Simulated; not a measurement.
# Optical response of AgI

AgI (space group F4̄3m, No. 216), with a = 6.473 Å. The run used PBE, for independent particles, on a mesh of 8 × 8 × 8 k-points, with Gaussian lines of 0.25 eV full width.

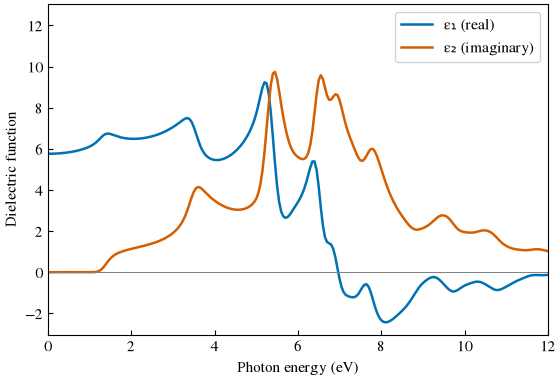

With the ions held still, the dielectric constant at zero frequency is 5.76; its root, 2.40, is the refractive index between the lattice vibrations and the gap. ε₂ is largest at 5.5 eV (9.75) and almost as large at 6.6 eV, with further clear peaks at 3.6 and 9.5 eV. ε₁ turns negative at 7.0 eV. The smallest vertical gap on the mesh is 1.34 eV.

Small bumps, above all near the onset, can be left over from the k-mesh. Excitons are missing, so measured absorption is stronger near its onset. Local fields are left out too. Two errors of the gap work against each other: PBE as a rule makes it too small, and leaving out spin–orbit coupling, which is sizeable for I, as a rule makes it too large.

Values given without a source come from calculations.

The run (SCF and optical response, PBE, AgI, 2 atoms, k-mesh 6×6×6, cutoff 420 eV, dense mesh 8×8×8) took 10 s on 4 threads of Arm Neoverse V2, shared host.
